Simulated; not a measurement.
# Al₂ZnS₄: valence photoemission at five photon energies

Al₂ZnS₄ in the trigonal space group R3m, with a = 3.688 Å and c = 36.784 Å. Calculated with the LDA functional (a plane-wave cutoff of 420 eV and 12 × 12 × 12 k-points); the density of states was taken on 18 × 18 × 18 k-points. Each shell's density of states is weighted with its atomic cross section and its angular factor (unpolarised light, analyser at 60°) and broadened (Gaussian of 0.35 eV, Lorentzian of 0.1 eV growing by 0.05 eV per eV of depth).

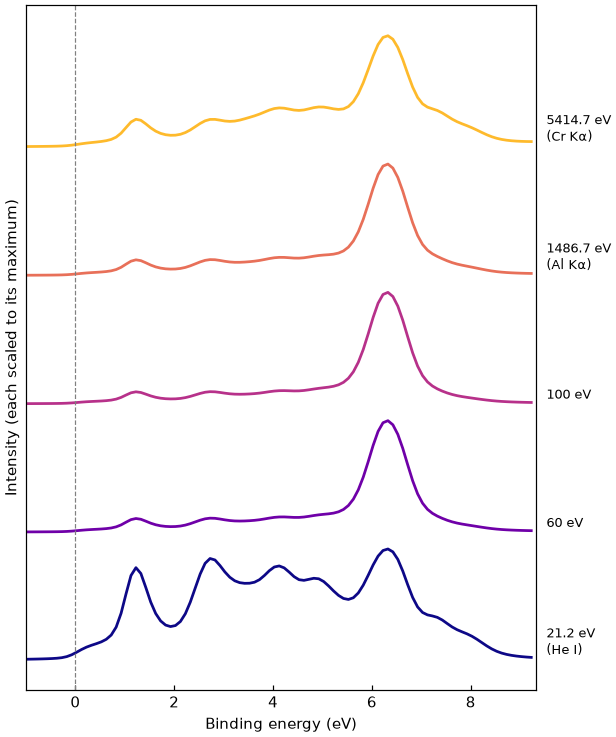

Shares of the plotted intensity:

| photon energy | S 3p (%) | Zn 3d (%) | S 3s (%) | Al 3s (%) |
| --- | --- | --- | --- | --- |
| 21.2 eV (He I) | 85 | 14 | 0 | 1 |
| 60 eV | 27 | 68 | 1 | 1 |
| 100 eV | 24 | 73 | 1 | 1 |
| 1486.7 eV (Al Kα) | 28 | 62 | 5 | 3 |
| 5414.7 eV (Cr Kα) | 30 | 35 | 18 | 8 |

The strongest peak in the plot stays near 6.3 eV at every photon energy. Zn 3d gives 14 % of the plotted intensity at 21.2 eV and 35 % at 5414.7 eV. Another strong line lies outside the plot: S 3s at 13.3 eV (with 5414.7 eV photons).

Kohn–Sham levels stand in for ionisation energies here, which is an approximation. LDA puts filled localised shells such as Zn 3d too close to the Fermi level. Counted by oxidation states this would be a semiconductor: LDA makes gaps too small and may have closed this one. The structure is taken as given: this run doesn't tell whether it is the form that the compound takes at room conditions.

The run (SCF, fields at the nuclei and DOS, LDA, Al2ZnS4, 7 atoms, k-mesh 12×12×12, cutoff 420 eV, dense mesh 18×18×18) took 77 s on 8 threads of Arm Neoverse N1, shared host.
